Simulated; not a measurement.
C₂H₄OSi: single-point calculation

- system: C₂H₄OSi
- method: RKS B3LYP-D4/def2-TZVPP

The geometry comes from this level: PBE0-D4/def2-TZVP.

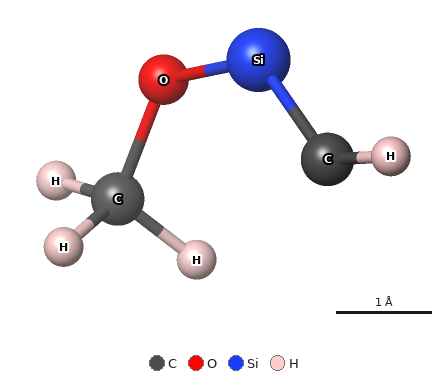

The input geometry (ball-and-stick view, seen at a tilt).

### Input
```yaml
crystal:
  periodic: [false, false, false]
  atoms:
    - {symbol: C, position_ang: [0.132652, 0.326258, -2.238204]}
    - {symbol: C, position_ang: [-0.086760, -0.411935, 1.254842]}
    - {symbol: O, position_ang: [0.012255, 0.901214, 0.712862]}
    - {symbol: Si, position_ang: [0.112407, 1.253413, -0.864633]}
    - {symbol: H, position_ang: [0.194772, 0.456133, -3.310413]}
    - {symbol: H, position_ang: [-0.137228, -0.316486, 2.339348]}
    - {symbol: H, position_ang: [0.787839, -1.005908, 0.980256]}
    - {symbol: H, position_ang: [-0.987709, -0.909619, 0.889155]}
basis:
  gaussian: {orbitals: def2-TZVPP}
hamiltonian: {xc: {name: B3LYP}, dispersion: d4}
```

Hardware: 2 threads of Arm Neoverse V2, 23 GiB of memory available, shared host.

Command:
```bash
dft run in.yaml --threads 2 --pin off --events-out ev --progress --plain --max-ram 4352MiB
```

### What the program printed
```
Functional definition: B3LYP
  name "B3LYP"
  cite "Stephens, Devlin, Chabalowski & Frisch, J. Phys. Chem. 98, 11623 (1994) doi:10.1021/j100096a001"
  cite "Becke, Phys. Rev. A 38, 3098 (1988) doi:10.1103/PhysRevA.38.3098"
  cite "Lee, Yang & Parr, Phys. Rev. B 37, 785 (1988) doi:10.1103/PhysRevB.37.785"
  cite "Vosko, Wilk & Nusair, Can. J. Phys. 58, 1200 (1980) doi:10.1139/p80-159"
  parameter a0 = 0.2
  parameter ax = 0.72
  parameter ac = 0.81
  exchange = (1 - a0 - ax)*slater_x + ax*b88_x + a0*exact_x
  correlation = (1 - ac)*vwn_rpa_c + ac*lyp_c
1038 factors; their error is unknown
mean field evaluation 1: about -12043.7557 eV, gradient 8.8e1 eV
mean field evaluation 2: about -11993.7151 eV, gradient 1.4e2 eV
mean field evaluation 4: about -12058.8144 eV, gradient 4.0e1 eV
mean field evaluation 8: about -12062.8944 eV, gradient 3.1e-1 eV
mean field evaluation 16: about -12062.9007 eV, gradient 1.2e-4 eV
mean field -12062.90074097 eV, -443.3034257030 hartree, gradient 4.4e-5 eV, S^2 0.000000; 0 other end points of the search recorded, 0 dependent functions left out
reference -12062.90098957 eV, -443.3034348386 hartree; 19, 19 occupied and 172, 172 virtual orbitals, 1038 factors
Total energy: -12063.14257498 eV, -443.3123129389 hartree
```

### Key numbers

| quantity | value |
| --- | --- |
| outcome | converged |
| total energy | −12063.1426 eV |
| mean-field energy | −12062.9010 eV |
| dispersion energy | −0.2416 eV |
| SCF solution under orbital rotations | stable |
| wall time | 2.9 s (CPU time 5.5 s) |
| peak memory | 0.38 GiB |
